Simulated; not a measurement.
# How the atoms of CuI vibrate

CuI (space group P6₃mc, No. 186). The arrows show how the atoms move in three of the vibrations at the zone centre; half a period later all arrows turn round. Modes computed with LDA by linear response (a plane-wave cutoff of 420 eV and 9 × 9 × 4 k-points), at the computed lattice constants.

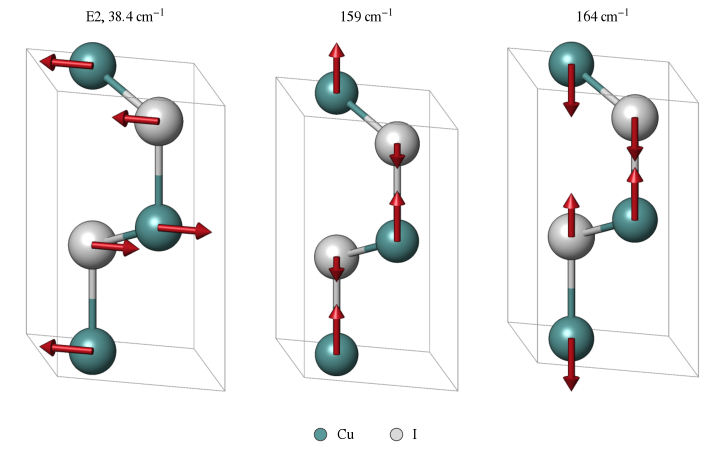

- The E2 mode at 38.4 cm⁻¹ is twofold, so the motion can also point elsewhere; in it I has 61 % of the kinetic energy. It absorbs no infrared light.
- The mode at 159 cm⁻¹: Cu has 67 % of the kinetic energy. It absorbs infrared light.
- The mode at 164 cm⁻¹: I has 58 % of the kinetic energy. It absorbs no infrared light.
- For polar vibrations these are the transverse frequencies; the longitudinal partner, which the crystal's own electric field lifts, lies higher.

This is not the usual form of CuI, which has the space group F4̄3m.

The run (DFPT phonons, LDA, CuI, 4 atoms, k-mesh 9×9×4, cutoff 420 eV) took 4 min on 2 threads of Intel Xeon Platinum 8488C (Sapphire Rapids), shared host.
